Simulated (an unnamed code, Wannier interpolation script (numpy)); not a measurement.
## Strain and the Hall conductivities of Nb

Aim: follow the Hall conductivities of Nb as the cell is strained.

Method: PBE, plane waves, spinors with spin–orbit coupling; Wannier interpolation on the unnamed code's states.

The database entry behind the starting cell differs from later determinations by our own check (about 0.8 % long, hydrogen-cycled sample), so it need not match the best structure at ambient conditions.

## 1. The starting structure

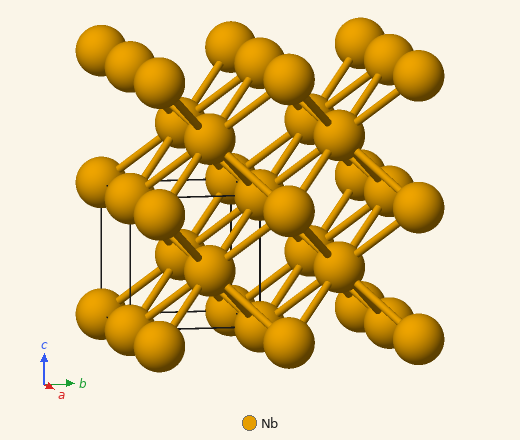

The starting structure, seen slightly off an axis (niobium orange). 2×2×2 cells are drawn. This picture shows the conventional cell, with its axes. Some periodic images of atoms are drawn too.

The cell is taken from the Crystallography Open Database. 

## 2. SCF on spinors, the unnamed code

A spin Hall current needs spin–orbit coupling here, so the states are spinors from the start. The run fixes the density and the energy scale for the windows of the Wannier step. A path through the zone is solved too, as a test for the model.

input.yaml reads:

```yaml
crystal:
  lattice:
    - [-1.66395, 1.66395, 1.66395]
    - [1.66395, -1.66395, 1.66395]
    - [1.66395, 1.66395, -1.66395]
  atoms:
    - { symbol: Nb, position: [0.0, 0.0, 0.0] }
kpoints:
  mp_grid: { grid: [9, 9, 9] }
  band_path:
    path:
      - [0.0, 0.0, 0.0]
      - [0.5, -0.5, 0.5]
      - [0.0, 0.0, 0.5]
      - [0.0, 0.0, 0.0]
      - [0.25, 0.25, 0.25]
      - [0.5, -0.5, 0.5]
    npoints: 15
scf:
  occupations: { method: fermi_dirac, width: 0.05 }
  n_extra_bands: 15
  max_iter: 120
hamiltonian:
  xc: pbe
magnetization:
  noncollinear: true
  spin_orbit: true
output:
  write_bands: true
  eigenvalues: true
checkpoint:
  write: ck
```

Started as:

```console
$ dft run input.yaml --threads 2 --pin off --max-ram 5120MiB --backend cpu --events-out ev --progress --plain --runs-dir out
```

Numbers of over 12 decimals in the logs are rounded to 6 here.

The log of the run:

```text
scf.n_extra_bands = 15 over 13 filled bands (N_el = 13.0): the run solves 28 bands
Engine: dft, aarch64-unknown-linux-gnu
Pseudopotentials: kind: paw_fr
Pseudopotential: Nb, paw_fr, valence charge 13, recommended cutoff 420 eV (normal), Nb.paw#standard-fr
Functional definition: PBE
  parameter kappa = 0.804
  parameter beta = 0.066725
  exchange = pbe_x(kappa = kappa, mu = beta*pi^2/3)
[...]
k-point 0: bands = [... 9 lower, 11.4460, 17.6491, 17.6491, 17.6491, 17.6491, 17.7592, 17.7592, 20.5261, ... 11 higher]
  k-point 1: bands = [... 9 lower, 11.9281, 17.3926, 17.3926, 17.5931, 17.5931, 18.1615, 18.1615, 20.1508, ... 11 higher]
  k-point 2: bands = [... 9 lower, 13.0768, 16.7533, 16.7533, 17.2488, 17.2488, 19.4920, 19.4920, 19.9590, ... 11 higher]
  k-point 34: bands = [... 9 lower, 13.8540, 13.9270, 13.9270, 21.8799, 21.8799, 22.0172, 22.0172, 22.5517, ... 11 higher]
[key lines of the parts left out:]
SCF converged after 7 iterations
Magnetization: |M| = 0.0000 μB,  M = (+0.0000, +0.0000, +0.0000) μB
Free energy (F): -4553.296242 eV
Fermi energy:    17.315899 eV
```

The job ended after 2.8 s (2 threads of Arm Neoverse V2, shared host; peak memory 0.3 GiB; 5.4 s of CPU time).

This step gave:

```
Fermi energy : 17.32 eV
```

The run, held to time reversal, converged; its Fermi energy lies at 17.32 eV on this program's zero.

## 3. Overlaps and projections

Hall sums need up to millions of k-points, far too many to solve directly. Wannier functions carry the Hamiltonian from a coarse mesh to any point. States in the frozen window are kept exactly on the mesh, and the wide outer window gives the s and p orbitals states to project on.

Trial orbitals: Nb 5s, Nb 5p and Nb 4d (18 spinor functions). The windows are counted from the Fermi energy of the run before: outer to 35.7 eV above it, frozen to 3.0 eV.

input.yaml, the sections that differ from step 2:

```yaml
kpoints:
  mp_grid: { grid: [9, 9, 9] }
checkpoint:
  read: ck
output:
  wannier:
    kmesh: [6, 6, 6]
    projections:
      - { species: Nb, l: s, shell: 5 }
      - { species: Nb, l: p, shell: 5 }
      - { species: Nb, l: d, shell: 4 }
    seedname: w
    disentanglement:
      window: [11.3, 52.98]
      frozen_window: [11.3, 20.32]
      conv_tol: 1.0e-07
      mix: 1.0
    minimise: true
    conv_tol: 1.0e-05
    max_iter: 1500
    write_tb: true
# crystal, scf, hamiltonian, magnetization: as in step 2
```

The log of the run:

```text
Nb: the file doesn't list 5p, so it is added from the neutral free atom; the dataset's partial waves leave at most 1.7e-3 of an orbital's norm unspanned inside its sphere
[...]
Crystal: 1 atoms, lattice volume = 18.428 Å³
Basis set: ecut = 420 eV, 369 PW (Γ)
Bands: 28, of which v1, the nominal top of the filled ones, is band 13 counted from 1 (12 counted from 0)
[...]
WARN: <dir> 2038 periodic images of 2038 elements of H(R) lie 4.88e-4 to 1.95e-3 Å beyond their element's nearest image, near the 9.77e-4 Å window within which an element is shared among its images; whether they share it moves the interpolated H(k) by 3.6e-2 eV (Frobenius norm, root mean square over the Brillouin zone); at the model's own mesh points H(k) does not change
[key lines of the parts left out:]
SCF converged after 2 iterations
Magnetization: |M| = 0.0000 μB,  M = (+0.0000, +0.0000, +0.0000) μB
Free energy (F): -4553.296242 eV
Fermi energy:    17.315893 eV
```

It took 15 s on 2 threads; peak memory 0.65 GiB.

This step gave:

```
gauge-invariant spread                         : 18.81 Å²
total spread                                   : 22.42 Å²
line searches of the spread                    : 41
subspace iterations                            : 39
mean miss of frozen states between mesh points : 0.005198 eV
```

## 4. Berry-phase sums

The spin Berry curvature peaks sharply where spin–orbit coupling splits states near the Fermi energy, so the sum is repeated on finer meshes, and a temperature smooths the occupation step.

A script picks the subspace from the projections, lowers the spread by a short descent, and takes spin and orbital operators from the orthonormalised projections. Pairs of states closer than 0.02 eV are damped in the spin and orbital sums (the key broadening serves the optics alone). Meshes are rounded to multiples of the Wannier mesh, and the results are averaged over the point group, which imposes its zeros and equalities. The tops of the windows are set anew from the energies on the Wannier mesh. The key l_leaves_out drops the listed p shells from the orbital operator. 

berry.in reads:

```
seed = w
model = projections
fermi_energy = 17.31590
temperature = 100
threads = 2
electrons = 5
meshes = 36 36 36  72 72 72  108 108 108
reduce_mesh = true
outer_window = 11.3 52.22
frozen_window = 11.3 20.32
subspace_iterations = 15
spread_steps = 150
start = atomic
l_leaves_out = 2  # p shells of the metals
broadening = 0.05
bands_file = bands.tsv
path = 0 0 0  0.5 -0.5 0.5  0 0 0.5  0 0 0  0.25 0.25 0.25  0.5 -0.5 0.5
check_window = 1.5
```

Started as:

```console
$ python berry.py berry.in
```

The log of the run:

```text
Wannier interpolation of Berry-phase quantities

 bands 44, functions 18, k-points 216 (6 6 6), neighbours 12
 states in the outer window: 30 to 34; frozen: 4 to 10
 subspace: Omega_I = 19.0404 A^2 after 15 iterations; least singular value of the projections 3.43e-02; spread descent 27 steps; share on the trial orbitals 0.9861
 total spread 31.0719 A^2
   n      centre (A)                     spread (A^2)
   1    0.0000    0.0000    0.0000     2.2025
   2    0.0000    0.0000    0.0000     2.2025
   3    0.0000    0.0000    0.0000     2.6089
   4    0.0000    0.0000    0.0000     2.6089
   5    0.0000    0.0000    0.0000     2.6091
   6    0.0000    0.0000    0.0000     2.6091
[...]
sums are averaged over 96 operations of the point group (48 with time reversal)
 Fermi level of the model for 5 electrons at 100 K: 17.3087 eV (-7 meV from the typed one)

 bands on the path within 1.5 eV of the Fermi level: miss against the run's own, r.m.s. 13.3 meV, largest 51 meV (522 levels)
 model ready after 8 s

 anomalous Hall conductivity at the Fermi level (S/cm)
   mesh            T = 0: yz          zx          xy    |  T: yz          zx          xy       seconds   points summed
   36   36   36          0.0         0.0         0.0  |         0.0         0.0         0.0      11.5     46656
   72   72   72          0.0         0.0         0.0  |         0.0         0.0         0.0       4.5     15552
  108  108  108          0.0         0.0         0.0  |         0.0         0.0         0.0      10.1     42120
 mesh 36 36 36: spin Hall z:xy x:yz y:zx     -77.7     -77.7     -77.7; orbital    4089.7    4089.7    4089.7; Nernst   0.000   0.000   0.000
 mesh 72 72 72: spin Hall z:xy x:yz y:zx     -73.8     -73.8     -73.8; orbital    4085.9    4085.9    4085.9; Nernst   0.000   0.000   0.000
 mesh 108 108 108: spin Hall z:xy x:yz y:zx     -74.3     -74.3     -74.3; orbital    4086.9    4086.9    4086.9; Nernst   0.000   0.000   0.000
 largest part removed by the averaging on the shifted mesh 36 36 36 (noise of model and mesh): ahc 0, shc 21, ohc 198

 at the Fermi level, T = 100 K: states below 5.000, density of states 1.542 /eV a cell
[...]
plasma energies xx yy zz (eV):    8.947    8.947    8.947
[...]
spin Hall conductivity ((hbar/e) S/cm); rows current, columns field
   x         0.0        0.0        0.0
             0.0        0.0      -74.3
             0.0       74.3        0.0
   y         0.0        0.0       74.3
             0.0        0.0        0.0
           -74.3        0.0        0.0
   z         0.0      -74.3        0.0
            74.3        0.0        0.0
             0.0        0.0        0.0
 orbital (atom-centred) Hall conductivity ((hbar/e) S/cm); rows current, columns field
   x         0.0        0.0        0.0
             0.0        0.0     4086.9
             0.0    -4086.9        0.0
   y         0.0        0.0    -4086.9
             0.0        0.0        0.0
          4086.9        0.0        0.0
   z         0.0     4086.9        0.0
         -4086.9        0.0        0.0
             0.0        0.0        0.0
[...]
done after 34 s
```

The job ended after 34 s (2 threads; peak memory 0.42 GiB).

The model follows the run's bands within 1.5 eV of the Fermi energy to 13 meV r.m.s. and 51 meV at worst, inside the 50 and 400 meV that were set as limits.

On the meshes from coarse to fine the spin Hall component z:xy at 100 K reads -78, -74 and -74 (hbar/e) S/cm. The last step changes it by under 1 %, so at the Fermi energy the sum has settled for this model.

T = 100 K, mesh [108, 108, 108]. Table of spin Hall conductivity, z:xy = x:yz = y:zx by shift of the Fermi energy, zero at the neutral filling:

```tsv
shift of the Fermi energy (eV)	spin Hall conductivity, z:xy = x:yz = y:zx ((hbar/e) S/cm)
-1.4	229
-1.2	-46.0
-1.0	-196
-0.8	-414
-0.6	-300
-0.4	-268
-0.2	-94.8
0.0	-74.3
0.2	-167
0.4	-303
0.6	-381
0.8	-331
1.0	-307
1.2	-280
1.4	-263
```

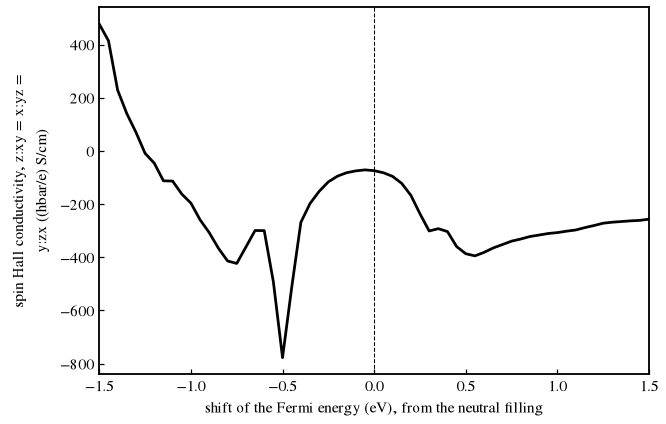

Spin Hall conductivity, z:xy = x:yz = y:zx, plotted against shift of the Fermi energy.

## 5. The state with spin–orbit coupling, the unnamed code

The cell is changed (volume strain -0.060, counted from the unstrained cell), and the chain is run anew.

The cell differs from the one that the last finished run ended in (a 2.882 → 2.823 Å, b 2.882 → 2.823 Å, c 2.882 → 2.823 Å).

input.yaml, the sections that differ from step 3:

```yaml
crystal:
  lattice:
    - [-1.62998231, 1.62998231, 1.62998231]
    - [1.62998231, -1.62998231, 1.62998231]
    - [1.62998231, 1.62998231, -1.62998231]
  atoms:
    - { symbol: Nb, position: [0.0, 0.0, 0.0] }
kpoints:
  mp_grid: { grid: [9, 9, 9] }
  band_path:
    path:
      - [0.0, 0.0, 0.0]
      - [0.5, -0.5, 0.5]
      - [0.0, 0.0, 0.5]
      - [0.0, 0.0, 0.0]
      - [0.25, 0.25, 0.25]
      - [0.5, -0.5, 0.5]
    npoints: 15
output:
  write_bands: true
  eigenvalues: true
checkpoint:
  write: ck
# scf, hamiltonian, magnetization: as in step 3
```

Started as:

```console
$ dft run input.yaml --threads 2 --pin off --max-ram 5120MiB --backend cpu --events-out ev --progress --plain --runs-dir out
```

The log of the run:

```text
[...]
Crystal: 1 atoms, lattice volume = 17.322 Å³
Basis set: ecut = 420 eV, 321 PW (Γ)
Bands: 28, of which v1, the nominal top of the filled ones, is band 13 counted from 1 (12 counted from 0)
Symmetry: 48 space group operations + 48 with time reversal
[...]
k-points: 35 of 729
Projection manifold: j_resolved (fully-relativistic pseudo-atomic orbitals)
[...]
k-point 0: bands = [... 9 lower, 12.6267, 18.9129, 18.9129, 18.9129, 18.9129, 19.0236, 19.0236, 21.9963, ... 11 higher]
  k-point 1: bands = [... 9 lower, 13.1429, 18.6287, 18.6287, 18.8478, 18.8478, 19.4650, 19.4650, 21.5769, ... 11 higher]
  k-point 2: bands = [... 9 lower, 14.3312, 17.9316, 17.9316, 18.4987, 18.4987, 20.9092, 20.9092, 21.3828, ... 11 higher]
  k-point 34: bands = [... 9 lower, 14.7826, 14.8748, 14.8748, 23.5078, 23.5078, 23.6537, 23.6537, 24.2355, ... 11 higher]
[key lines of the parts left out:]
SCF converged after 7 iterations
Magnetization: |M| = 0.0000 μB,  M = (+0.0000, +0.0000, +0.0000) μB
Free energy (F): -4553.279749 eV
Fermi energy:    18.612182 eV
```

Wall time 2.7 s (2 threads); peak memory 0.3 GiB.

Read from the output:

```
Fermi energy : 18.61 eV
```

The run, held to time reversal, converged; its Fermi energy lies at 18.61 eV on this program's zero.

## 6. Wannier functions

The Wannier step is made anew for this run.

Trial orbitals: Nb 5s, Nb 5p and Nb 4d (18 spinor functions). The windows are counted from the Fermi energy of the run before: outer to 37.2 eV above it, frozen to 3.0 eV.

input.yaml, the sections that differ from step 5:

```yaml
kpoints:
  mp_grid: { grid: [9, 9, 9] }
checkpoint:
  read: ck
output:
  wannier:
    kmesh: [6, 6, 6]
    projections:
      - { species: Nb, l: s, shell: 5 }
      - { species: Nb, l: p, shell: 5 }
      - { species: Nb, l: d, shell: 4 }
    seedname: w
    disentanglement: { window: [12.48, 55.77], frozen_window: [12.48, 21.61] }
# crystal, scf, hamiltonian, magnetization: as in step 5
```

The log of the run:

```text
[...]
Crystal: 1 atoms, lattice volume = 17.322 Å³
Basis set: ecut = 420 eV, 321 PW (Γ)
Bands: 28, of which v1, the nominal top of the filled ones, is band 13 counted from 1 (12 counted from 0)
Symmetry: 48 space group operations + 48 with time reversal
[...]
k-points: 35 of 729
Projection manifold: j_resolved (fully-relativistic pseudo-atomic orbitals)
[...]
k-point 0: bands = [... 9 lower, 12.6267, 18.9129, 18.9129, 18.9129, 18.9129, 19.0236, 19.0236, 21.9963, ... 11 higher]
  k-point 1: bands = [... 9 lower, 13.1429, 18.6287, 18.6287, 18.8478, 18.8478, 19.4650, 19.4650, 21.5769, ... 11 higher]
  k-point 2: bands = [... 9 lower, 14.3312, 17.9316, 17.9316, 18.4987, 18.4987, 20.9092, 20.9092, 21.3828, ... 11 higher]
  k-point 34: bands = [... 9 lower, 14.7826, 14.8748, 14.8748, 23.5078, 23.5078, 23.6537, 23.6537, 24.2355, ... 11 higher]
[key lines of the parts left out:]
SCF converged after 2 iterations
Magnetization: |M| = 0.0000 μB,  M = (+0.0000, +0.0000, +0.0000) μB
Free energy (F): -4553.279749 eV
Fermi energy:    18.612179 eV
```

Wall time 9.6 s (2 threads); peak memory 0.66 GiB; 16 s of CPU time.

The run wrote the overlaps, projections and energies for the next step.

## 7. Berry-phase sums

The script again builds its own model from the overlaps and sums it.

berry.in reads:

```
seed = w
model = projections
fermi_energy = 18.61218
temperature = 100
threads = 2
electrons = 5
meshes = 36 36 36  72 72 72  108 108 108
reduce_mesh = true
outer_window = 12.48 55.42
frozen_window = 12.48 21.61
subspace_iterations = 15
spread_steps = 150
start = atomic
l_leaves_out = 2  # p shells of the metals
broadening = 0.1
bands_file = bands.tsv
path = 0 0 0  0.5 -0.5 0.5  -0 0 0.5  0 0 0  0.25 0.25 0.25  0.5 -0.5 0.5
check_window = 1.5
```

Started as:

```console
$ python berry.py berry.in
```

The log of the run:

```text
Wannier interpolation of Berry-phase quantities

 bands 44, functions 18, k-points 216 (6 6 6), neighbours 12
 states in the outer window: 30 to 34; frozen: 4 to 10
 subspace: Omega_I = 18.5902 A^2 after 15 iterations; least singular value of the projections 2.99e-02; spread descent 27 steps; share on the trial orbitals 0.9848
 total spread 30.2022 A^2
   n      centre (A)                     spread (A^2)
   1    0.0000    0.0000    0.0000     2.1353
   2    0.0000    0.0000    0.0000     2.1353
   3    0.0000    0.0000    0.0000     2.5092
   4    0.0000    0.0000    0.0000     2.5092
   5    0.0000    0.0000    0.0000     2.5094
   6    0.0000    0.0000    0.0000     2.5094
[...]
sums are averaged over 96 operations of the point group (48 with time reversal)
 Fermi level of the model for 5 electrons at 100 K: 18.5963 eV (-16 meV from the typed one)

 bands on the path within 1.5 eV of the Fermi level: miss against the run's own, r.m.s. 13.4 meV, largest 68 meV (476 levels)
 model ready after 8 s

 anomalous Hall conductivity at the Fermi level (S/cm)
   mesh            T = 0: yz          zx          xy    |  T: yz          zx          xy       seconds   points summed
   36   36   36          0.0         0.0         0.0  |         0.0         0.0         0.0      10.9     46656
   72   72   72          0.0         0.0         0.0  |         0.0         0.0         0.0       3.8     15552
  108  108  108          0.0         0.0         0.0  |         0.0         0.0         0.0      10.1     42120
 mesh 36 36 36: spin Hall z:xy x:yz y:zx     -73.7     -73.7     -73.7; orbital    4269.5    4269.5    4269.5; Nernst   0.000   0.000   0.000
 mesh 72 72 72: spin Hall z:xy x:yz y:zx     -74.0     -74.0     -74.0; orbital    4262.7    4262.7    4262.7; Nernst   0.000   0.000   0.000
 mesh 108 108 108: spin Hall z:xy x:yz y:zx     -77.5     -77.5     -77.5; orbital    4272.4    4272.4    4272.4; Nernst   0.000   0.000   0.000
 largest part removed by the averaging on the shifted mesh 36 36 36 (noise of model and mesh): ahc 0, shc 20, ohc 42

 at the Fermi level, T = 100 K: states below 5.001, density of states 1.418 /eV a cell
[...]
plasma energies xx yy zz (eV):    9.381    9.381    9.381
[...]
spin Hall conductivity ((hbar/e) S/cm); rows current, columns field
   x         0.0        0.0        0.0
             0.0        0.0      -77.5
             0.0       77.5        0.0
   y         0.0        0.0       77.5
             0.0        0.0        0.0
           -77.5        0.0        0.0
   z         0.0      -77.5        0.0
            77.5        0.0        0.0
             0.0        0.0        0.0
 orbital (atom-centred) Hall conductivity ((hbar/e) S/cm); rows current, columns field
   x         0.0        0.0        0.0
             0.0        0.0     4272.4
             0.0    -4272.4        0.0
   y         0.0        0.0    -4272.4
             0.0        0.0        0.0
          4272.4        0.0        0.0
   z         0.0     4272.4        0.0
         -4272.4        0.0        0.0
             0.0        0.0        0.0
[...]
done after 32 s
```

Run time: 33 s. Hardware: 2 threads; peak memory 0.42 GiB; 59 s of CPU time.

The model follows the run's bands within 1.5 eV of the Fermi energy to 13 meV r.m.s. and 68 meV at worst, inside the 50 and 400 meV that were set as limits.

On the meshes from coarse to fine the spin Hall component z:xy at 100 K reads -74, -74 and -78 (hbar/e) S/cm. The last step changes it by about 5 %.

## 8. Self-consistent run, the unnamed code

The cell is changed (axial strain -0.040, counted from the unstrained cell), and the chain is run anew.

The cell differs from the one that the last finished run ended in (a 2.823 → 2.884 Å, b 2.823 → 2.884 Å, c 2.823 → 2.884 Å, α 109.5 → 107.9°, β 109.5 → 107.9°, γ 109.5 → 112.7°).

input.yaml, the sections that differ from step 6:

```yaml
crystal:
  lattice:
    - [-1.69826186, 1.69826186, 1.597392]
    - [1.69826186, -1.69826186, 1.597392]
    - [1.69826186, 1.69826186, -1.597392]
  atoms:
    - { symbol: Nb, position: [0.0, 0.0, 0.0] }
kpoints:
  mp_grid: { grid: [9, 9, 9] }
  band_path:
    path:
      - [0.0, 0.0, 0.0]
      - [0.0, 0.0, 0.5]
      - [-0.5, 0.5, 0.5]
      - [0.0, 0.0, 0.0]
      - [0.4711839993, 0.4711839993, -0.4711839993]
      - [-0.4711839993, 0.5288160007, 0.4711839993]
    npoints: 15
output:
  write_bands: true
  eigenvalues: true
checkpoint:
  write: ck
# scf, hamiltonian, magnetization: as in step 6
```

Started as:

```console
$ dft run input.yaml --threads 2 --pin off --max-ram 5120MiB --backend cpu --events-out ev --progress --plain --runs-dir out
```

The log of the run:

```text
[...]
Crystal: 1 atoms, lattice volume = 18.428 Å³
Basis set: ecut = 420 eV, 357 PW (Γ)
Bands: 28, of which v1, the nominal top of the filled ones, is band 13 counted from 1 (12 counted from 0)
Symmetry: 16 space group operations + 16 with time reversal
[...]
k-points: 75 of 729
Projection manifold: j_resolved (fully-relativistic pseudo-atomic orbitals)
[...]
k-point 0: bands = [... 9 lower, 11.4475, 17.2594, 17.2594, 17.9139, 17.9139, 17.9935, 17.9935, 20.0311, ... 11 higher]
  k-point 1: bands = [... 9 lower, 11.9092, 17.2361, 17.2361, 17.7047, 17.7047, 18.4045, 18.4045, 19.6730, ... 11 higher]
  k-point 2: bands = [... 9 lower, 13.0112, 17.0674, 17.0674, 17.1467, 17.1467, 19.4330, 19.4330, 19.6834, ... 11 higher]
  k-point 74: bands = [... 9 lower, 13.8296, 13.9402, 13.9402, 21.9692, 21.9692, 22.1146, 22.1146, 22.5169, ... 11 higher]
[key lines of the parts left out:]
SCF converged after 7 iterations
Magnetization: |M| = 0.0000 μB,  M = (+0.0000, +0.0000, +0.0000) μB
Free energy (F): -4553.277607 eV
Fermi energy:    17.370566 eV
```

Run time: 4.5 s. Hardware: 2 threads; peak memory 0.35 GiB.

Read from the output:

| Property | Result |
| --- | --- |
| Fermi energy | 17.37 eV |

The run, held to time reversal, converged; its Fermi energy lies at 17.37 eV on this program's zero.

(Part 1 of 2 ends here.)

[Logs and program files are shortened in this print: banners, set-up blocks, solver, clock and traceback lines can be left out without a mark of their own.]

[Logs are printed without paths, hosts, clocks, repeated set-up lines and the standing remarks that a program may print on its own settings, such as how far it seeks lower states.]

[Hosts, paths, dates, database ids (printed as entryN), source tags and the programs' standing remarks are cut or masked in the printed files.]

[Where a cell is said to come from a database of computed structures, the database is the Materials Project.]

[Lattice constants of own cells that a recipe calls measured were typed without a cited source.]
